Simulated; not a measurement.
# Cd3BiAs3: from a guess to a relaxed structure

Aim: relax a trial structure of Cd3BiAs3 and see where it ends.

Program: an electronic-structure code. Level of theory: DFT PBE, scalar-relativistic, plane waves, PAW. These are calculated values, not measurements.

## 1. Starting point

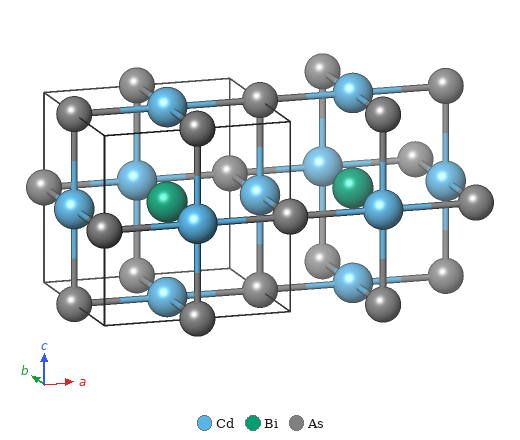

The starting structure, seen slightly off an axis (cadmium blue, bismuth teal, arsenic grey). 2×1×1 cells are drawn. Atoms on the faces are drawn again on the opposite ones.

As a file:

```xyz
7
Lattice="5.7312 0.0000 0.0000 0.0000 5.7312 0.0000 0.0000 0.0000 5.7312" Properties=species:S:1:pos:R:3 pbc="T T T"
Cd    0.0000    2.8656    2.8656
Cd    2.8656    0.0000    2.8656
Cd    2.8656    2.8656    0.0000
Bi    2.8656    2.8656    2.8656
As    0.0000    0.0000    2.8656
As    2.8656    0.0000    0.0000
As    0.0000    2.8656    0.0000
```

Recipe of the guess: species swapped into a database cell of La3GaBr3 (Pm-3m, No. 221), with Cd on the La sites, Bi on the Ga sites and As on the Br sites. Its size is a rough estimate.

## 2. The guess as it stands, on a coarse mesh

Contents of input.yaml:

```yaml
crystal:
  lattice:
    - [5.73115445, 0.0, 0.0]
    - [0.0, 5.73115445, 0.0]
    - [0.0, 0.0, 5.73115445]
  atoms:
    - { symbol: Cd, position: [0.0, 0.5, 0.5] }
    - { symbol: Cd, position: [0.5, 0.0, 0.5] }
    - { symbol: Cd, position: [0.5, 0.5, 0.0] }
    - { symbol: Bi, position: [0.5, 0.5, 0.5] }
    - { symbol: As, position: [0.0, 0.0, 0.5] }
    - { symbol: As, position: [0.5, 0.0, 0.0] }
    - { symbol: As, position: [0.0, 0.5, 0.0] }
basis:
  ecutwfc: 420
kpoints:
  mp_grid: { grid: [4, 4, 4] }
hamiltonian:
  xc: pbe
scf:
  occupations: { method: gaussian, width: 0.1 }
  lower_state_search: "off"
output:
  forces: true
  stress: true
  eigenvalues: true
```

The run is started by

```
> dft run input.yaml --threads 1 --pin off --max-ram 2048MiB --backend cpu --events-out ev --progress --plain --runs-dir out
```

The log of the run:

```text
Warning: RAYON_NUM_THREADS=1 ignored (pool sized by the plan → 1); use --threads N
Engine: dft, aarch64-unknown-linux-gnu
Pseudopotentials: kind: paw
Pseudopotential: Cd, paw, valence charge 20, recommended cutoff 420 eV (normal), Cd.paw
Pseudopotential: Bi, paw, valence charge 15, recommended cutoff 420 eV (normal), Bi.paw
Pseudopotential: As, paw, valence charge 15, recommended cutoff 420 eV (normal), As.paw
Functional definition: PBE
  parameter kappa = 0.804
  parameter beta = 0.06672455060314922
  exchange = pbe_x(kappa = kappa, mu = beta*pi^2/3)
  correlation = pbe_c(beta = beta)
Crystal: 7 atoms, lattice volume = 188.246 Å³
Basis set: ecut = 420 eV, 3743 PW (Γ), exchange–correlation on 80×80×80 points (8 copies of the dense FFT grid, shifted against one another)
Bands: 72, of which v1, the nominal top of the filled ones, is band 60 counted from 1 (59 counted from 0)
Symmetry: 48 space group operations
Space group: Pm-3m (ITA 221), of the structure as read, at distance tolerance 5.7e-5 Å
k-points: 10 of 64
Non-local potential: Cd, projectors of the file, l = 0: 3, l = 1: 2, l = 2: 2, l = 3: 1
Non-local potential: Bi, projectors of the file, l = 0: 2, l = 1: 2, l = 2: 2, l = 3: 2
Non-local potential: As, projectors of the file, l = 0: 2, l = 1: 2, l = 2: 3, l = 3: 1
PAW form: soft (Blöchl's): semilocal exchange-correlation on the pseudo side does not see the compensation charge
PAW one-centre angular grid: Cd, 590 points (default); XC on 64 Gauss nodes
PAW one-centre angular grid: Bi, 590 points (default); XC on 64 Gauss nodes
PAW one-centre angular grid: As, 590 points (default); XC on 64 Gauss nodes
Initial density: superposition of atomic densities (neutral atoms: chi_scale 0, normalization atom), corrected by the library's trained network
Initial wavefunctions: pseudopotential atomic-orbital guess
Functional: x = pbe(κ = 0.804, μ = 0.2195149727645171), c = pbe(β = 0.06672455060314922)
SCF iter   1: F=—  HF=-51724.931095 eV  |F-HF|=—  |Δ(HF+E_count)|=         —  Δρ=1.14e-3  dr2=4.02e-3  ethr=1.77e-3  ⟨swp⟩=6.0  Hψ=2502  notcnv=0  defer=12
preconditioner: auto → LDOS  [insulator: Δε(μ)=0.192 eV  Ē_g=10.695 eV  σ=0.100 eV  W_gap=0.52  n_scr=56 (ndim 8)  ℏωp=20.3 eV  f_vac=0.054  D(μ)=5.18/eV (n_scr^D=32)  ε∞_Penn≈4.6  β→1.0]
SCF iter   2: F=—  HF=-51724.934023 eV  |F-HF|=—  |Δ(HF+E_count)|=   2.93e-3  Δρ=6.08e-4  dr2=6.22e-4  ethr=3.35e-6  ⟨swp⟩=2.6  Hψ=1185  notcnv=0  defer=16
SCF iter   3: F=—  HF=-51724.934080 eV  |F-HF|=—  |Δ(HF+E_count)|=   5.70e-5  Δρ=5.55e-4  dr2=4.09e-4  ethr=5.18e-7  ⟨swp⟩=2.0  Hψ=1257  notcnv=0  defer=9
automatic band count: iteration 3 solves 71 bands in place of 72: the levels show a gap, and the empty bands left out lie too high to hold charge; the band table lists the bands solved (type scf.n_extra_bands for more)
SCF iter   4: F=—  HF=-51724.933924 eV  |F-HF|=—  |Δ(HF+E_count)|=   1.56e-4  Δρ=4.29e-5  dr2=1.39e-6  ethr=3.41e-7  ⟨swp⟩=2.0  Hψ=1232  notcnv=0  defer=9
SCF iter   5: F=—  HF=-51724.933983 eV  |F-HF|=—  |Δ(HF+E_count)|=   5.94e-5  Δρ=1.30e-5  dr2=2.54e-7  ethr=1.16e-9  ⟨swp⟩=2.0  Hψ=992  notcnv=0  defer=9
SCF iter   6: F=-51724.933983 eV  HF=-51724.933983 eV  |F-HF|=1.71e-8  |Δ(HF+E_count)|=   2.08e-7  Δρ=2.79e-6  dr2=2.60e-8  ethr=8.33e-11  ⟨swp⟩=10.2  Hψ=3116  notcnv=0
SCF 1 converged in 6 iterations: F = -51724.933983 eV  dr2 = 2.60e-8
SCF converged after 6 iterations
Free energy (F): -51724.933983 eV
Harris-Foulkes:  -51724.933983 eV  (|F-HF|=1.71e-8)
Internal energy: -51724.908720 eV  (E = F + TS)
E sigma→0 (E₀):  -51724.921352 eV
Entropy (-TS):   -0.025263 eV (-3.609 meV/atom)
Fermi energy:    9.372925 eV
--- Per-component energies (eV) ---
  E_band       = -2307.977690
  E_kinetic    = 2119.802347
  E_local      = -18127.625622  (includes V_loc(G=0)·N_el)
  E_nonlocal   = -1357.049398
  E_hartree    = 8650.517829
  E_xc         = -915.945620
  E_vxc        = -1042.635909  (∫ρ·V_xc dr)
  E_paw        = -28413.047421  (= ΣΔE_a)
  E_vpaw       = -1201.511686  (= ΣTr[D̂ρ^β])
  E_aug_tail   = -0.000357  (compensation charges beyond the density's cutoff)
  E_ewald      = -13681.560479
  E_smearing   = -0.025263  (= −TS)
  E_closure    = -0.000000  (closes the sum)
  Σ components = -51724.933983   (vs F -51724.933983, Δ=0.00e0)
--- Forces (eV/Å), atoms counted from 1 ---
  atom   1  Cd     0.00000000     0.00000000    -0.00000000
  atom   2  Cd     0.00000000    -0.00000000     0.00000000
  atom   3  Cd     0.00000000    -0.00000000     0.00000000
  atom   4  Bi    -0.00000000     0.00000000     0.00000000
  atom   5  As    -0.00000000     0.00000000     0.00000000
  atom   6  As     0.00000000     0.00000000     0.00000000
  atom   7  As     0.00000000    -0.00000000    -0.00000000
  max |Σ_I F_I| component: 2.34e-28 eV/Å
--- Stress (GPa, compression-positive) ---
        0.604015       0.000000       0.000000
        0.000000       0.604015      -0.000000
        0.000000      -0.000000       0.604015
  P = ⅓ Tr σ = 0.6040 GPa (6.040 kbar)
--- Band table (eV; the first three rows and the last of 10) ---
  k-point 0: bands = ["-93.2096", "-93.2096", "-93.2096", "-54.3149", "-54.3149", "-54.3149", "-54.2384", "-54.2384", "-54.2384", "-54.2383", "-54.2383", "-54.2383", "-26.2042", "-26.2037", "-26.2037", "-26.1940", "-26.1940", "-26.1940", "-26.1926", "-26.1926", "-26.1926", "-26.1745", "-26.1745", "-26.1738", "-26.1689", "-26.1689", "-26.1689", "-13.3525", "-13.3525", "-13.2804", "-13.2804", "-13.2804", "-2.6976", "-1.5043", "-1.1045", "-1.1045", "0.7603", "0.7603", "0.7603", "0.8153", "0.8153", "0.9560", "0.9953", "0.9953", "0.9953", "1.0093", "1.0093", "1.0093", "1.8113", "1.8113", "2.2730", "5.4795", "5.4795", "5.4795", "7.7397", "7.7397", "7.7397", "8.5316", "8.5316", "8.6431", "8.6431", "8.6431", "10.1820", "10.1820", "10.1820", "10.3309", "14.4130", "14.4867", "14.4867", "14.4867", "17.9829"]
  k-point 1: bands = ["-93.2096", "-93.2096", "-93.2096", "-54.3149", "-54.3149", "-54.3149", "-54.2384", "-54.2384", "-54.2384", "-54.2383", "-54.2383", "-54.2383", "-26.2041", "-26.2037", "-26.2037", "-26.1940", "-26.1938", "-26.1938", "-26.1928", "-26.1928", "-26.1926", "-26.1744", "-26.1744", "-26.1738", "-26.1689", "-26.1688", "-26.1688", "-13.3524", "-13.3469", "-13.2804", "-13.2800", "-13.2800", "-2.5376", "-1.4218", "-1.1383", "-0.9845", "0.7167", "0.7636", "0.7821", "0.7821", "0.8052", "0.9071", "0.9547", "0.9547", "0.9904", "0.9904", "0.9920", "1.0094", "1.3572", "1.6780", "2.0602", "5.7513", "5.7513", "6.0503", "6.6484", "7.5149", "7.5149", "7.6501", "8.6001", "8.6001", "8.9340", "9.9154", "9.9154", "10.0302", "10.5408", "12.5127", "14.7110", "15.2065", "15.3364", "15.3364", "16.2183"]
  k-point 2: bands = ["-93.2096", "-93.2096", "-93.2096", "-54.3149", "-54.3149", "-54.3149", "-54.2384", "-54.2383", "-54.2383", "-54.2383", "-54.2383", "-54.2383", "-26.2040", "-26.2039", "-26.2036", "-26.1940", "-26.1933", "-26.1933", "-26.1933", "-26.1933", "-26.1926", "-26.1744", "-26.1743", "-26.1739", "-26.1689", "-26.1688", "-26.1688", "-13.3524", "-13.3413", "-13.2804", "-13.2795", "-13.2795", "-2.3359", "-1.2953", "-1.2348", "-0.8414", "0.6055", "0.7572", "0.7669", "0.8465", "0.8465", "0.8592", "0.8592", "0.8606", "0.8712", "0.9848", "0.9848", "0.9886", "1.0094", "1.5541", "1.9943", "6.2044", "6.2054", "6.2054", "6.5048", "7.0028", "7.0028", "7.1892", "8.5708", "8.7920", "8.7920", "9.5483", "9.5483", "12.1078", "12.6948", "12.8180", "14.8337", "15.2805", "15.5417", "15.9878", "16.0543"]
  k-point 9: bands = ["-93.2096", "-93.2096", "-93.2096", "-54.3154", "-54.3147", "-54.3147", "-54.2386", "-54.2386", "-54.2386", "-54.2381", "-54.2381", "-54.2381", "-26.2037", "-26.2037", "-26.2037", "-26.1934", "-26.1934", "-26.1934", "-26.1932", "-26.1932", "-26.1932", "-26.1739", "-26.1739", "-26.1739", "-26.1691", "-26.1687", "-26.1687", "-13.3356", "-13.3356", "-13.2787", "-13.2787", "-13.2787", "-1.6300", "-0.6970", "-0.6970", "-0.6970", "0.4844", "0.4844", "0.4844", "0.6680", "0.6680", "0.6680", "0.7732", "0.7732", "0.7732", "0.8592", "0.9649", "0.9649", "0.9649", "1.0151", "1.0151", "4.0084", "4.0084", "4.0084", "7.1050", "10.1728", "10.1728", "10.1728", "10.3024", "10.3024", "10.8821", "10.8821", "10.8821", "12.7417", "12.7417", "12.7417", "12.9923", "14.1679", "14.1679", "14.2679", "14.2679"]
```

Wall time 7.6 s (1 thread of Arm Neoverse V1, shared host); peak memory 0.47 GiB.

From the probe: pressure 0.6 GPa, largest force 0.00 eV/Å, gap on this mesh none (metal). The coarse relaxation is skipped.

[end of part 1 of 2]
